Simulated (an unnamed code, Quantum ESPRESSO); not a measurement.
**AlP (F-43m): phonons by linear response**

How does AlP (F-43m) vibrate, and is this structure a minimum?

Main program and level: Quantum ESPRESSO 7.5; DFT PBE, scalar-relativistic, plane waves, GBRV ultrasoft pseudopotentials.

The database entry behind the starting cell differs from later determinations by our own check (0.1 to 0.3 % short, probably kX units), so it need not match the best structure at ambient conditions.

## (1) Set-up

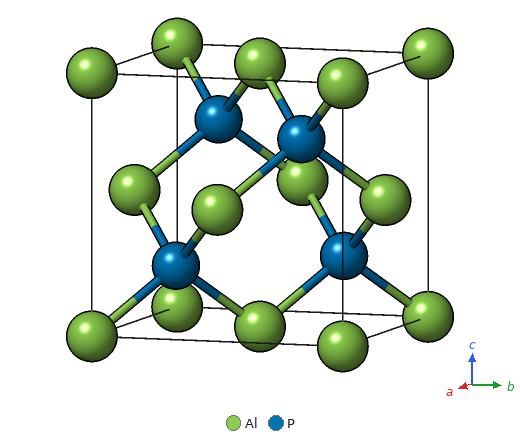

The starting structure, seen slightly off an axis (aluminium green, phosphorus blue). This picture shows the conventional cell, with its axes. Bonds to atoms that aren't drawn are left out. Some periodic images of atoms are drawn too.

Structure file:

```
CELL_PARAMETERS angstrom
-2.72550 0.00000 2.72550
0.00000 2.72550 2.72550
-2.72550 2.72550 0.00000
ATOMIC_POSITIONS crystal
Al 0.00000 0.00000 0.00000
P 0.25000 0.25000 0.25000
```

## (2) A first look

Before anything dear is run, a loose run with smearing shows whether this is a metal and how far the cell is from rest.

The input, probe.in:

```
 &control
    calculation='scf',
    prefix='x',
    outdir='./tmp',
    pseudo_dir='./pseudo',
    tprnfor=.true.,
    tstress=.true.,
    verbosity='high',
 /
 &system
    ibrav=2,
    celldm(1)=10.30089711,
    nat=2,
    ntyp=2,
    ecutwfc=40.0,
    ecutrho=240.0,
    occupations='smearing',
    smearing='gaussian',
    degauss=0.01,
 /
 &electrons
    conv_thr=1.0d-07,
    mixing_beta=0.7,
    electron_maxstep=100,
 /
ATOMIC_SPECIES
 Al     26.9815  Al.upf
 P      30.9738  P.upf
ATOMIC_POSITIONS crystal
 Al     0.000000000   0.000000000   0.000000000
 P      0.250000000   0.250000000   0.250000000
K_POINTS automatic
 6 6 6 0 0 0
```

Launch:

```
OMP_NUM_THREADS=1 mpirun -n 4 pw.x -nk 4 -in probe.in > probe.out
```

What it wrote:

```text
[banners, grids, parts of the stress and lines that vanish by symmetry left out]
Program PWSCF v.7.5
     bravais-lattice index     =            2
     lattice parameter (alat)  =      10.3009  a.u.
[...]
kinetic-energy cutoff     =      40.0000  Ry
     charge density cutoff     =     240.0000  Ry
     scf convergence threshold =      1.0E-07
[...]
Exchange-correlation=  SLA  PW   PBX  PBC
                           (   1   4   3   4   0   0   0)
[...]
24 Sym. Ops. (no inversion) found
[...]
(     0          1          0      )
                  (     0          0          1      )
[...]
(  0.0000000  1.0000000  0.0000000 )
                  (  0.0000000  0.0000000  1.0000000 )
[...]
(     1          0         -1      )
                  (     0          0         -1      )
[...]
(  0.0000000  1.0000000  0.0000000 )
[...]
(    -1          0          1      )
                  (    -1          0          0      )
[...]
(  0.0000000  0.0000000  1.0000000 )
                  (  0.0000000 -1.0000000  0.0000000 )
[...]
number of k points=    16  Gaussian smearing, width (Ry)=  0.0100
[...]
End of self-consistent calculation
[...]
the Fermi energy is     6.0081 ev
!    total energy              =     -22.31649438 Ry
[...]
convergence has been achieved in   6 iterations
[...]
atom    1 type  1   force =     0.00000000    0.00000000    0.00000000
     atom    2 type  2   force =     0.00000000    0.00000000   -0.00000000
[...]
Total force =     0.000000     Total SCF correction =     0.000000
[...]
total   stress  (Ry/bohr**3)                   (kbar)     P=       26.51
[...]
XML data file, charge density, pseudopotentials, collected wavefunctions

   JOB DONE.
```

Run time: 1.7 s. Hardware: 4 MPI ranks of Arm Neoverse V2, shared host; 6.5 s of CPU time.

Read from the output:

```
volume per atom   : 20.25 Å³
pressure          : 2.651 GPa
gap on the k-mesh : 1.569 eV
```

A gap of 1.6 eV opens on this mesh, so the crystal is taken as an insulator; the start stands at 2.7 GPa.

## (3) Relaxation

Frequencies change by per cents with a per cent of volume, so the structure is first brought to rest at this level of theory.

The input, relax.in:

```
 &control
    calculation='vc-relax',
    prefix='x',
    outdir='./tmp',
    pseudo_dir='./pseudo',
    tprnfor=.true.,
    tstress=.true.,
    forc_conv_thr=2.0d-05,
    etot_conv_thr=1.0d-07,
    nstep=40,
 /
 &system
    ibrav=2,
    celldm(1)=10.30089711,
    nat=2,
    ntyp=2,
    ecutwfc=40.0,
    ecutrho=240.0,
    occupations='fixed',
    nbnd=6,
 /
 &electrons
    conv_thr=1.0d-11,
    mixing_beta=0.7,
    electron_maxstep=100,
 /
 &ions
 /
 &cell
    press_conv_thr=0.1,
 /
ATOMIC_SPECIES
 Al     26.9815  Al.upf
 P      30.9738  P.upf
ATOMIC_POSITIONS crystal
 Al     0.000000000   0.000000000   0.000000000
 P      0.250000000   0.250000000   0.250000000
K_POINTS automatic
 8 8 8 0 0 0
```

Launch:

```
OMP_NUM_THREADS=1 mpirun -n 4 pw.x -nk 4 -in relax.in > relax.out
```

What it wrote:

```text
[banners, grids, parts of the stress and lines that vanish by symmetry left out]
[banner, memory and clock lines left out]
Program PWSCF v.7.5

[...]
kinetic-energy cutoff     =      40.0000  Ry
     charge density cutoff     =     240.0000  Ry
     scf convergence threshold =      1.0E-11
[...]
energy convergence thresh.=      1.0E-07
     force convergence thresh. =      2.0E-05
     press convergence thresh. =      1.0E-01
     Exchange-correlation=  SLA  PW   PBX  PBC
                           (   1   4   3   4   0   0   0)
[...]
24 Sym. Ops. (no inversion) found
[...]
number of k points=    29
[...]
End of self-consistent calculation
[...]
highest occupied, lowest unoccupied level (ev):     5.0618    6.6343
!    total energy              =     -22.31706164 Ry
[...]
convergence has been achieved in   9 iterations
[...]
atom    1 type  1   force =     0.00000000    0.00000000    0.00000000
     atom    2 type  2   force =     0.00000000    0.00000000    0.00000000
     Total force =     0.000000     Total SCF correction =     0.000000
[...]
total   stress  (Ry/bohr**3)                   (kbar)     P=       26.20
[...]
number of bfgs steps    =   0
[...]
CELL_PARAMETERS (alat= 10.30089711)
[...]
ATOMIC_POSITIONS (crystal)
Al               0.0000000000        0.0000000000        0.0000000000
P                0.2500000000        0.2500000000        0.2500000000
[...]
New effective cutoffs (rho, wfc):  237.49   39.64
[...]
End of self-consistent calculation
[...]
highest occupied, lowest unoccupied level (ev):     4.9344    6.5330
!    total energy              =     -22.31756206 Ry
[...]
convergence has been achieved in   6 iterations
[...]
atom    1 type  1   force =     0.00000000    0.00000000    0.00000000
     atom    2 type  2   force =     0.00000000    0.00000000    0.00000000
     Total force =     0.000000     Total SCF correction =     0.000000
[...]
total   stress  (Ry/bohr**3)                   (kbar)     P=       14.10
[...]
number of bfgs steps    =   1
[...]
CELL_PARAMETERS (alat= 10.30089711)
[...]
ATOMIC_POSITIONS (crystal)
Al               0.0000000000        0.0000000000        0.0000000000
P                0.2500000000        0.2500000000        0.2500000000
[...]
New effective cutoffs (rho, wfc):  235.19   39.26
[...]
End of self-consistent calculation
[...]
highest occupied, lowest unoccupied level (ev):     4.7967    6.4232
!    total energy              =     -22.31777685 Ry
[...]
convergence has been achieved in   8 iterations
[...]
atom    1 type  1   force =    -0.00000000    0.00000000   -0.00000000
     atom    2 type  2   force =     0.00000000   -0.00000000    0.00000000
     Total force =     0.000000     Total SCF correction =     0.000000
[...]
total   stress  (Ry/bohr**3)                   (kbar)     P=        1.58
[...]
number of bfgs steps    =   2
[...]
CELL_PARAMETERS (alat= 10.30089711)
[...]
ATOMIC_POSITIONS (crystal)
[...]
New effective cutoffs (rho, wfc):  234.89   39.21
[...]
End of self-consistent calculation
[...]
highest occupied, lowest unoccupied level (ev):     4.7793    6.4093
!    total energy              =     -22.31777973 Ry
[...]
convergence has been achieved in   5 iterations
[...]
atom    1 type  1   force =    -0.00000000    0.00000000   -0.00000000
     atom    2 type  2   force =     0.00000000   -0.00000000    0.00000000
     Total force =     0.000000     Total SCF correction =     0.000000
[...]
total   stress  (Ry/bohr**3)                   (kbar)     P=        0.04
[...]
number of bfgs steps    =   3
[...]
small trust_radius: resetting bfgs history
[...]
CELL_PARAMETERS (alat= 10.30089711)
[...]
ATOMIC_POSITIONS (crystal)
[...]
New effective cutoffs (rho, wfc):  234.89   39.21
[...]
End of self-consistent calculation
[...]
highest occupied, lowest unoccupied level (ev):     4.7791    6.4091
!    total energy              =     -22.31777973 Ry
[...]
convergence has been achieved in   3 iterations
[...]
atom    1 type  1   force =    -0.00000000   -0.00000000    0.00000000
     atom    2 type  2   force =     0.00000000    0.00000000   -0.00000000
     Total force =     0.000000     Total SCF correction =     0.000000
[...]
total   stress  (Ry/bohr**3)                   (kbar)     P=        0.02
[...]
bfgs converged in   5 scf cycles and   4 bfgs steps
[...]
End of BFGS Geometry Optimization
     Final enthalpy           =     -22.3177797291 Ry
     File ./tmp/x.bfgs deleted, as requested
[...]
CELL_PARAMETERS (alat= 10.30089711)
[...]
ATOMIC_POSITIONS (crystal)
Al              -0.0000000000       -0.0000000000        0.0000000000
P                0.2500000000        0.2500000000        0.2500000000
[...]
Final scf calculation at the relaxed structure.
[...]
kinetic-energy cutoff     =      40.0000  Ry
     charge density cutoff     =     240.0000  Ry
     scf convergence threshold =      1.0E-13
[...]
press convergence thresh. =      1.0E-01
     Exchange-correlation=  SLA  PW   PBX  PBC
                           (   1   4   3   4   0   0   0)
[...]
24 Sym. Ops. (no inversion) found
[...]
number of k points=    29
[...]
c_bands:  1 eigenvalues not converged
[...]
End of self-consistent calculation
[...]
highest occupied, lowest unoccupied level (ev):     4.7791    6.4091
!    total energy              =     -22.31778550 Ry
[...]
convergence has been achieved in  10 iterations
[...]
atom    1 type  1   force =    -0.00000000    0.00000000   -0.00000000
     atom    2 type  2   force =    -0.00000000   -0.00000000    0.00000000
     Total force =     0.000000     Total SCF correction =     0.000000
[...]
total   stress  (Ry/bohr**3)                   (kbar)     P=        0.04
[...]
XML data file, charge density, pseudopotentials, collected wavefunctions
```

Run time: 8.5 s. Hardware: 4 MPI ranks.

Relaxation path:

```
step  energy less that of the first step (eV)  largest force (eV/Å)  pressure (GPa)  volume (Å³)
   1                                   0.0000                0.0000            2.62        40.49
   2                                  -0.0068                0.0000            1.41        41.04
   3                                  -0.0097                0.0000            0.16        41.64
   4                                  -0.0098                0.0000            0.00        41.72
   5                                  -0.0098                0.0000            0.00        41.72
   6                                  -0.0098                0.0000            0.00        41.72
```

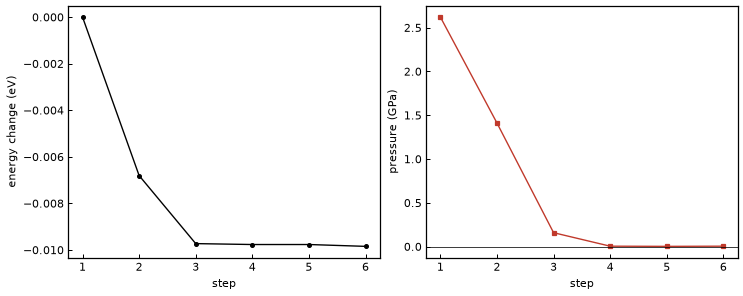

Energy and pressure along the relaxation.

```
conventional cell, symmetrised  before  after  change
                         a (Å)   5.451  5.505  +1.0 %
                         b (Å)   5.451  5.505  +1.0 %
                         c (Å)   5.451  5.505  +1.0 %
              volume (Å³/atom)   20.25  20.86  +3.0 %
```

Final coordinates:

```cif
data_structure
_symmetry_space_group_name_H-M 'P 1'
_symmetry_Int_Tables_number 1
_cell_length_a 3.8929
_cell_length_b 3.8929
_cell_length_c 3.8929
_cell_angle_alpha 60.000
_cell_angle_beta 60.000
_cell_angle_gamma 60.000
_cell_volume 41.72
loop_
_atom_site_label
_atom_site_type_symbol
_atom_site_fract_x
_atom_site_fract_y
_atom_site_fract_z
_atom_site_occupancy
Al1 Al 0.00000 0.00000 0.00000 1
P2 P 0.25000 0.25000 0.25000 1
```

The last row of the table of steps is pw.x's closing run on a basis chosen anew for the final cell, so its energy can jump.

Read from the output:

```yaml
volume_per_atom: 20.86 Å³
pressure: 0.004 GPa
gap_on_the_k_mesh: 1.63 eV
```

The volume changes by +3.0 % from the cell with which this run began.

## (4) Self-consistent run for the response

The response is built on this ground state, so it is converged far tighter than an energy would need. With a gap, occupations are fixed, which also allows the response to an electric field.

The input, scf.in:

```
 &control
    calculation='scf',
    prefix='x',
    outdir='./tmp',
    pseudo_dir='./pseudo',
    tprnfor=.true.,
    tstress=.true.,
 /
 &system
    ibrav=2,
    celldm(1)=10.40373132,
    nat=2,
    ntyp=2,
    ecutwfc=40.0,
    ecutrho=240.0,
    occupations='fixed',
    nbnd=6,
 /
 &electrons
    conv_thr=1.0d-12,
    mixing_beta=0.7,
    electron_maxstep=100,
 /
ATOMIC_SPECIES
 Al     26.9815  Al.upf
 P      30.9738  P.upf
ATOMIC_POSITIONS crystal
 Al     0.000000000   0.000000000   0.000000000
 P      0.250000000   0.250000000   0.250000000
K_POINTS automatic
 8 8 8 0 0 0
```

Launch:

```
OMP_NUM_THREADS=1 mpirun -n 4 pw.x -nk 4 -in scf.in > scf.out
```

What it wrote:

```text
[banners, grids, parts of the stress and lines that vanish by symmetry left out]
[banner, memory and clock lines left out]
Program PWSCF v.7.5

[...]
kinetic-energy cutoff     =      40.0000  Ry
     charge density cutoff     =     240.0000  Ry
     scf convergence threshold =      1.0E-12
[...]
Exchange-correlation=  SLA  PW   PBX  PBC
                           (   1   4   3   4   0   0   0)
[...]
24 Sym. Ops. (no inversion) found
[...]
number of k points=    29
[...]
End of self-consistent calculation
[...]
highest occupied, lowest unoccupied level (ev):     4.7791    6.4091
!    total energy              =     -22.31778550 Ry
[...]
convergence has been achieved in  11 iterations
[...]
atom    1 type  1   force =    -0.00000000   -0.00000000    0.00000000
     atom    2 type  2   force =     0.00000000    0.00000000   -0.00000000
     Total force =     0.000000     Total SCF correction =     0.000000
[...]
total   stress  (Ry/bohr**3)                   (kbar)     P=        0.04
[...]
XML data file, charge density, pseudopotentials, collected wavefunctions
```

The job ended after 2.8 s (4 MPI ranks; 11 s of CPU time).

The cell stands at 0.004 GPa, close enough for phonons.

(Part 1 of 4 ends here.)

[Host names and launcher messages were left out of these logs when they were recorded.]

[Logs are printed without paths, hosts, clocks, repeated set-up lines and the standing remarks that a program may print on its own settings, such as how far it seeks lower states.]

[Hosts, paths, dates, database ids (printed as entryN), source tags and the programs' standing remarks are cut or masked in the printed files.]
